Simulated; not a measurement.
## Molecular dynamics, with input and output: SnH2ClO2

- system: SnH2ClO2, multiplicity 2
- method: UKS BLYP-d4/def2-SVP

The geometry comes from this level: PBE0-D4/def2-TZVP. Figures and captions count atoms from 1; the log counts them from 0 in places.

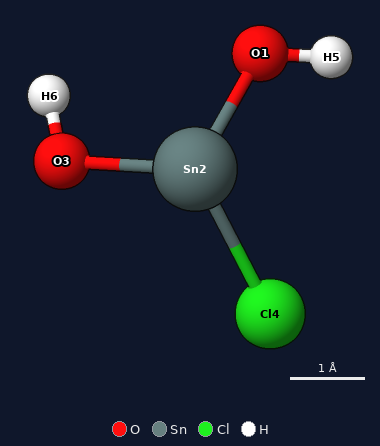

**Figure 1.** The structure as given in the input (ball-and-stick view, seen on its broad side; atoms are numbered from 1 in the order of the input). Sticks mark near contacts.

Summary:

```csv
quantity,value
outcome,finished
mean temperature over the second half,580 K
trajectory,"20 steps, 10 fs"
ensemble,nvt_langevin
temperature in the input,700 K
time step,0.5 fs
potential energy (last step),−22472.8497 eV
mean-field energy (last step),−22472.5559 eV
dispersion energy (last step),−0.2939 eV
⟨S²⟩ (last step),0.752
SCF solution under orbital rotations (last step),stable
largest force (length of the vector) (last step),1.485 eV/Å
dipole moment (last step),2.25 D
hardware,"4 threads of Intel Xeon @ 2.50GHz, 15 GiB of memory available, shared host"
wall time,21 s (CPU time 74 s)
peak memory,0.2 GiB
```

So short a trajectory is not equilibrated. The logged temperature at the start can lie below the typed one, since it is counted over all degrees of freedom.

The input:
```yaml
crystal:
  periodic: [false, false, false]
  atoms:
    - {symbol: O, position_ang: [-0.447404, 1.400510, -0.158266]}
    - {symbol: Sn, position_ang: [0.371806, -0.318189, -0.659686]}
    - {symbol: O, position_ang: [1.256531, -0.847908, 1.007746]}
    - {symbol: Cl, position_ang: [-1.328157, -1.877091, -1.106581]}
    - {symbol: H, position_ang: [-1.182737, 1.666406, -0.718500]}
    - {symbol: H, position_ang: [1.372061, -0.087828, 1.589188]}
basis:
  gaussian: {orbitals: def2-SVP}
magnetization: {spin_polarized: true, initial_magnetization: 1}
hamiltonian: {xc: {name: BLYP}, dispersion: d4}
md: {timestep: 0.5 fs, n_steps: 20, ensemble: nvt_langevin, temperature: 700, initial_velocities: maxwell_boltzmann, friction: 0.01, seed: 849}
```

Launched with:
```bash
dft run in.yaml --threads 4 --pin off --events-out ev --progress --plain --max-ram 10444MiB
```

Log:
```
Functional definition: BLYP
  name "BLYP"
  cite "Becke, Phys. Rev. A 38, 3098 (1988) doi:10.1103/PhysRevA.38.3098"
  cite "Lee, Yang & Parr, Phys. Rev. B 37, 785 (1988) doi:10.1103/PhysRevB.37.785"
  parameter beta = 0.0042
  parameter a = 0.04918
  parameter b = 0.132
  parameter c = 0.2533
  parameter d = 0.349
  exchange = b88_x(beta = beta)
  correlation = lyp_c(a = a, b = b, c = c, d = d)
888 factors; their error is unknown
mean field evaluation 1: about -22458.5090 eV, gradient 6.1e1 eV
mean field evaluation 2: about -22310.4598 eV, gradient 1.7e2 eV
mean field evaluation 4: about -22470.2521 eV, gradient 1.9e1 eV
mean field evaluation 8: about -22472.5031 eV, gradient 2.7e-1 eV
mean field evaluation 16: about -22472.4793 eV, gradient 6.7e-5 eV
mean field -22472.47925497 eV, -825.8483802265 hartree, gradient 1.1e-5 eV, S^2 0.751498; 0 other end points of the search recorded, 0 dependent functions left out
the calculation of the forces begins
reference -22472.47955702 eV, -825.8483913267 hartree; 29, 28 occupied and 53, 54 virtual orbitals, 888 factors
md step     0: t =     0.00 fs  T =   583.3 K  F+E_penalty+E_count = -22472.77321608 eV  E_kin = 0.452410 eV  (31 SCF iters)
these checks for a lower state are left out or cut short: starts, cluster_reference, orbital_swaps, neighbouring_geometries, increment
888 factors; their error is unknown
mean field -22472.47843909 eV, -825.8483502436 hartree, gradient 4.7e-5 eV, S^2 0.751508; 0 other end points of the search recorded, 0 dependent functions left out
[... from here on the field's lines of each further geometry are left out, up to the last ...]
md step     1: t =     0.50 fs  T =   610.1 K  F+E_penalty+E_count = -22472.77257319 eV  E_kin = 0.473187 eV  (30 SCF iters, 3 dispersion substeps)
md step     2: t =     1.00 fs  T =   607.9 K  F+E_penalty+E_count = -22472.77508469 eV  E_kin = 0.471480 eV  (30 SCF iters, 3 dispersion substeps)
md step     3: t =     1.50 fs  T =   614.5 K  F+E_penalty+E_count = -22472.78259873 eV  E_kin = 0.476613 eV  (30 SCF iters, 3 dispersion substeps)
md step     4: t =     2.00 fs  T =   608.2 K  F+E_penalty+E_count = -22472.79393806 eV  E_kin = 0.471698 eV  (31 SCF iters, 3 dispersion substeps)
md step     5: t =     2.50 fs  T =   580.1 K  F+E_penalty+E_count = -22472.80564903 eV  E_kin = 0.449899 eV  (31 SCF iters, 3 dispersion substeps)
md step     6: t =     3.00 fs  T =   590.1 K  F+E_penalty+E_count = -22472.81568402 eV  E_kin = 0.457656 eV  (29 SCF iters, 3 dispersion substeps)
md step     7: t =     3.50 fs  T =   580.0 K  F+E_penalty+E_count = -22472.82273959 eV  E_kin = 0.449796 eV  (30 SCF iters, 3 dispersion substeps)
md step     8: t =     4.00 fs  T =   606.8 K  F+E_penalty+E_count = -22472.82756118 eV  E_kin = 0.470576 eV  (30 SCF iters, 3 dispersion substeps)
md step     9: t =     4.50 fs  T =   591.3 K  F+E_penalty+E_count = -22472.83095877 eV  E_kin = 0.458574 eV  (29 SCF iters, 3 dispersion substeps)
md step    10: t =     5.00 fs  T =   584.9 K  F+E_penalty+E_count = -22472.83359993 eV  E_kin = 0.453609 eV  (30 SCF iters, 3 dispersion substeps)
md step    11: t =     5.50 fs  T =   592.0 K  F+E_penalty+E_count = -22472.83612073 eV  E_kin = 0.459153 eV  (30 SCF iters, 3 dispersion substeps)
md step    12: t =     6.00 fs  T =   582.7 K  F+E_penalty+E_count = -22472.83966036 eV  E_kin = 0.451919 eV  (29 SCF iters, 3 dispersion substeps)
md step    13: t =     6.50 fs  T =   554.5 K  F+E_penalty+E_count = -22472.84544077 eV  E_kin = 0.430039 eV  (30 SCF iters, 3 dispersion substeps)
md step    14: t =     7.00 fs  T =   604.6 K  F+E_penalty+E_count = -22472.85272657 eV  E_kin = 0.468881 eV  (30 SCF iters, 3 dispersion substeps)
md step    15: t =     7.50 fs  T =   620.9 K  F+E_penalty+E_count = -22472.85742209 eV  E_kin = 0.481545 eV  (30 SCF iters, 3 dispersion substeps)
md step    16: t =     8.00 fs  T =   595.0 K  F+E_penalty+E_count = -22472.85905169 eV  E_kin = 0.461453 eV  (30 SCF iters, 3 dispersion substeps)
md step    17: t =     8.50 fs  T =   585.4 K  F+E_penalty+E_count = -22472.85816270 eV  E_kin = 0.454036 eV  (30 SCF iters, 3 dispersion substeps)
md step    18: t =     9.00 fs  T =   548.0 K  F+E_penalty+E_count = -22472.85567310 eV  E_kin = 0.424986 eV  (28 SCF iters, 3 dispersion substeps)
md step    19: t =     9.50 fs  T =   559.7 K  F+E_penalty+E_count = -22472.85222743 eV  E_kin = 0.434050 eV  (30 SCF iters, 3 dispersion substeps)
the calculation of the forces begins
reference -22472.55586318 eV, -825.8511955264 hartree; 29, 28 occupied and 53, 54 virtual orbitals, 888 factors
888 factors; their error is unknown
mean field evaluation 128: about -22472.5795 eV, gradient 3.6e-1 eV
mean field -22472.55555815 eV, -825.8511843166 hartree, gradient 6.0e-5 eV, S^2 0.752104; 3 other end points of the search recorded, 0 dependent functions left out
the calculation of the forces begins
reference -22472.55586318 eV, -825.8511955264 hartree; 29, 28 occupied and 53, 54 virtual orbitals, 888 factors
md step    20: t =    10.00 fs  T =   557.7 K  F+E_penalty+E_count = -22472.84943003 eV  E_kin = 0.432564 eV  (60 SCF iters, 3 dispersion substeps)
```

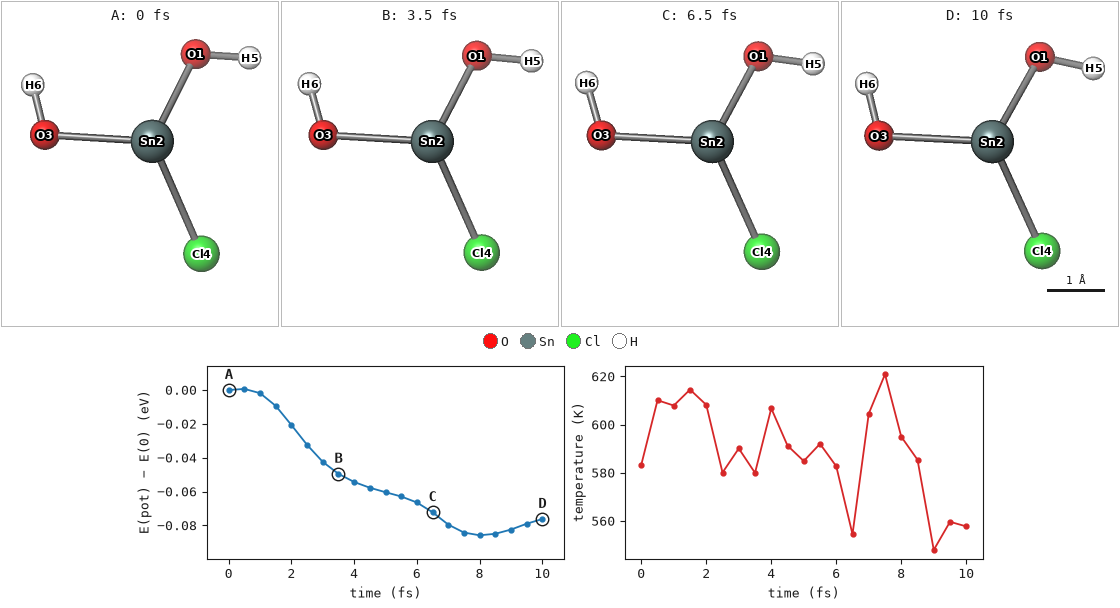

**Figure 2.** Frames of the molecular dynamics (ball-and-stick, seen on its broad side) above the curves, on which the letters mark them. The trajectory kept here has 21 frames over 10 fs. The temperature starts at 583 K, ranges from 548 to 621 K and averages 580 K over the second half. The potential energy ends 0.076 eV below its first value. After an unweighted best fit of the last frame on the first, the root-mean-square displacement is 0.11 Å.

```
Total energy: -22472.84973507 eV, -825.8619951191 hartree
Atom 0 at    -0.585345     1.360815    -0.110885 Å, force    -0.109926     0.443546     0.141496 eV/Å
Atom 1 at     0.388792    -0.315028    -0.673435 Å, force     1.344630     0.364617     0.515031 eV/Å
Atom 2 at     1.296600    -0.922635     1.095156 Å, force    -0.419179    -0.700014    -0.857462 eV/Å
Atom 3 at    -1.323702    -1.832886    -1.108586 Å, force    -0.938402    -0.947674    -0.270267 eV/Å
Atom 4 at    -1.369310     1.494380    -0.683000 Å, force    -0.089836     0.045601    -0.005485 eV/Å
Atom 5 at     1.514825    -0.141743     1.615959 Å, force     0.212713     0.793924     0.476688 eV/Å
Dipole moment:     0.123057     0.375080    -0.252369 e Å
```

Trajectory as extended XYZ (Å, eV, eV/Å), 15 of the 21 frames kept, from step=0 to step=20:
```
6
Properties=species:S:1:pos:R:3:forces:R:3 step=0 time_fs=0.0 energy=-22472.77322 temperature=583.3
O    -0.4474    1.4005   -0.1583    0.0673   0.9741   0.9073
Sn    0.3718   -0.3182   -0.6597    0.7695  -0.0829  -1.5282
O     1.2565   -0.8479    1.0077    0.4998  -1.0741   0.7644
Cl   -1.3282   -1.8771   -1.1066   -0.8034  -0.7495  -0.1764
H    -1.1827    1.6664   -0.7185   -0.6678   0.2543  -0.5099
H     1.3721   -0.0878    1.5892    0.1346   0.6782   0.5427
6
Properties=species:S:1:pos:R:3:forces:R:3 step=1 time_fs=0.5 energy=-22472.77257 temperature=610.1
O    -0.4540    1.3970   -0.1554    0.1154   0.9439   0.9276
Sn    0.3725   -0.3183   -0.6605    0.8232  -0.0555  -1.4248
O     1.2568   -0.8503    1.0111    0.4221  -1.2650   0.5322
Cl   -1.3279   -1.8733   -1.1070   -0.8224  -0.7727  -0.1841
H    -1.1897    1.6595   -0.7152   -0.7070   0.2652  -0.5379
H     1.3800   -0.0962    1.5907    0.1687   0.8840   0.6870
6
Properties=species:S:1:pos:R:3:forces:R:3 step=3 time_fs=1.5 energy=-22472.78260 temperature=614.5
O    -0.4680    1.3892   -0.1493   -0.0246   0.9779   0.7980
Sn    0.3741   -0.3184   -0.6622    0.9174  -0.0157  -1.2276
O     1.2580   -0.8558    1.0179    0.3132  -1.3519   0.2917
Cl   -1.3279   -1.8663   -1.1076   -0.8517  -0.8116  -0.1986
H    -1.2078    1.6498   -0.7115   -0.5456   0.1969  -0.4173
H     1.3930   -0.1069    1.5972    0.1913   1.0044   0.7538
6
Properties=species:S:1:pos:R:3:forces:R:3 step=4 time_fs=2.0 energy=-22472.79394 temperature=608.2
O    -0.4753    1.3855   -0.1465   -0.1630   1.0176   0.6801
Sn    0.3749   -0.3183   -0.6630    0.9618   0.0033  -1.1263
O     1.2592   -0.8591    1.0212    0.2962  -1.2030   0.3200
Cl   -1.3280   -1.8631   -1.1079   -0.8640  -0.8286  -0.2055
H    -1.2184    1.6449   -0.7117   -0.3953   0.1382  -0.3041
H     1.3988   -0.1092    1.6037    0.1642   0.8725   0.6360
6
Properties=species:S:1:pos:R:3:forces:R:3 step=6 time_fs=3.0 energy=-22472.81568 temperature=590.1
O    -0.4895    1.3788   -0.1413   -0.4082   1.0752   0.4597
Sn    0.3763   -0.3181   -0.6644    1.0480   0.0413  -0.9276
O     1.2614   -0.8667    1.0278    0.3243  -0.6528   0.5928
Cl   -1.3276   -1.8578   -1.1082   -0.8861  -0.8588  -0.2183
H    -1.2394    1.6300   -0.7137   -0.1314   0.0438  -0.0985
H     1.4149   -0.1093    1.6194    0.0534   0.3514   0.1918
6
Properties=species:S:1:pos:R:3:forces:R:3 step=7 time_fs=3.5 energy=-22472.82274 temperature=580.0
O    -0.4968    1.3761   -0.1387   -0.4977   1.0805   0.3657
Sn    0.3770   -0.3180   -0.6651    1.0832   0.0684  -0.8257
O     1.2626   -0.8707    1.0314    0.3488  -0.3585   0.7455
Cl   -1.3275   -1.8555   -1.1082   -0.8947  -0.8715  -0.2236
H    -1.2495    1.6222   -0.7147   -0.0273   0.0092  -0.0158
H     1.4257   -0.1083    1.6268   -0.0123   0.0719  -0.0461
6
Properties=species:S:1:pos:R:3:forces:R:3 step=9 time_fs=4.5 energy=-22472.83096 temperature=591.3
O    -0.5118    1.3717   -0.1334   -0.6349   1.0543   0.1902
Sn    0.3784   -0.3180   -0.6666    1.1446   0.1356  -0.6005
O     1.2663   -0.8792    1.0393    0.3628   0.0748   0.8949
Cl   -1.3272   -1.8517   -1.1081   -0.9088  -0.8941  -0.2330
H    -1.2680    1.6092   -0.7174    0.1553  -0.0497   0.1305
H     1.4480   -0.1083    1.6382   -0.1192  -0.3208  -0.3821
6
Properties=species:S:1:pos:R:3:forces:R:3 step=10 time_fs=5.0 energy=-22472.83360 temperature=584.9
O    -0.5193    1.3699   -0.1310   -0.6485   1.0150   0.1375
Sn    0.3791   -0.3181   -0.6674    1.1703   0.1743  -0.4844
O     1.2686   -0.8833    1.0436    0.3574   0.2338   0.9155
Cl   -1.3269   -1.8501   -1.1078   -0.9152  -0.9047  -0.2372
H    -1.2767    1.6027   -0.7179    0.1973  -0.0624   0.1658
H     1.4584   -0.1088    1.6426   -0.1613  -0.4561  -0.4972
6
Properties=species:S:1:pos:R:3:forces:R:3 step=11 time_fs=5.5 energy=-22472.83612 temperature=592.0
O    -0.5267    1.3687   -0.1286   -0.6222   0.9574   0.1110
Sn    0.3799   -0.3183   -0.6682    1.1932   0.2166  -0.3658
O     1.2712   -0.8874    1.0482    0.3447   0.3662   0.9093
Cl   -1.3269   -1.8483   -1.1076   -0.9218  -0.9147  -0.2412
H    -1.2852    1.5956   -0.7170    0.2029  -0.0627   0.1730
H     1.4682   -0.1096    1.6465   -0.1968  -0.5627  -0.5863
6
Properties=species:S:1:pos:R:3:forces:R:3 step=13 time_fs=6.5 energy=-22472.84544 temperature=554.5
O    -0.5409    1.3674   -0.1248   -0.5331   0.8319   0.0913
Sn    0.3813   -0.3180   -0.6694    1.2377   0.2788  -0.1310
O     1.2770   -0.8958    1.0584    0.2538   0.4196   0.7090
Cl   -1.3267   -1.8452   -1.1070   -0.9290  -0.9272  -0.2476
H    -1.3043    1.5779   -0.7118    0.1744  -0.0486   0.1556
H     1.4839   -0.1149    1.6493   -0.2037  -0.5546  -0.5773
6
Properties=species:S:1:pos:R:3:forces:R:3 step=14 time_fs=7.0 energy=-22472.85273 temperature=604.6
O    -0.5475    1.3667   -0.1232   -0.5017   0.7796   0.0774
Sn    0.3820   -0.3176   -0.6700    1.2627   0.2946  -0.0194
O     1.2801   -0.8997    1.0639    0.1514   0.2595   0.4569
Cl   -1.3265   -1.8433   -1.1070   -0.9316  -0.9321  -0.2507
H    -1.3144    1.5678   -0.7089    0.1685  -0.0430   0.1538
H     1.4893   -0.1207    1.6461   -0.1494  -0.3587  -0.4180
6
Properties=species:S:1:pos:R:3:forces:R:3 step=16 time_fs=8.0 energy=-22472.85905 temperature=595.0
O    -0.5603    1.3651   -0.1194   -0.4099   0.6711   0.0722
Sn    0.3839   -0.3169   -0.6714    1.3116   0.3225   0.1955
O     1.2865   -0.9078    1.0754   -0.0949  -0.1944  -0.1376
Cl   -1.3256   -1.8395   -1.1073   -0.9406  -0.9445  -0.2585
H    -1.3334    1.5474   -0.7016    0.1274  -0.0248   0.1285
H     1.4977   -0.1329    1.6360    0.0064   0.1701   0.0000
6
Properties=species:S:1:pos:R:3:forces:R:3 step=17 time_fs=8.5 energy=-22472.85816 temperature=585.4
O    -0.5666    1.3642   -0.1173   -0.2832   0.5973   0.1276
Sn    0.3850   -0.3164   -0.6719    1.3254   0.3352   0.2875
O     1.2891   -0.9117    1.0809   -0.2030  -0.3903  -0.3897
Cl   -1.3250   -1.8377   -1.1078   -0.9423  -0.9475  -0.2621
H    -1.3412    1.5356   -0.6962    0.0247   0.0046   0.0566
H     1.5013   -0.1366    1.6300    0.0785   0.4007   0.1801
6
Properties=species:S:1:pos:R:3:forces:R:3 step=19 time_fs=9.5 energy=-22472.85223 temperature=559.7
O    -0.5788    1.3620   -0.1129   -0.1501   0.4914   0.1522
Sn    0.3875   -0.3155   -0.6729    1.3434   0.3517   0.4448
O     1.2942   -0.9194    1.0908   -0.3656  -0.6450  -0.7482
Cl   -1.3240   -1.8345   -1.1084   -0.9410  -0.9486  -0.2680
H    -1.3593    1.5091   -0.6869   -0.0695   0.0358   0.0010
H     1.5099   -0.1411    1.6199    0.1828   0.7147   0.4182
6
Properties=species:S:1:pos:R:3:forces:R:3 step=20 time_fs=10.0 energy=-22472.84943 temperature=557.7
O    -0.5853    1.3608   -0.1109   -0.1099   0.4435   0.1415
Sn    0.3888   -0.3150   -0.6734    1.3446   0.3646   0.5150
O     1.2966   -0.9226    1.0952   -0.4192  -0.7000  -0.8575
Cl   -1.3237   -1.8329   -1.1086   -0.9384  -0.9477  -0.2703
H    -1.3693    1.4944   -0.6830   -0.0898   0.0456  -0.0055
H     1.5148   -0.1417    1.6160    0.2127   0.7939   0.4767
```
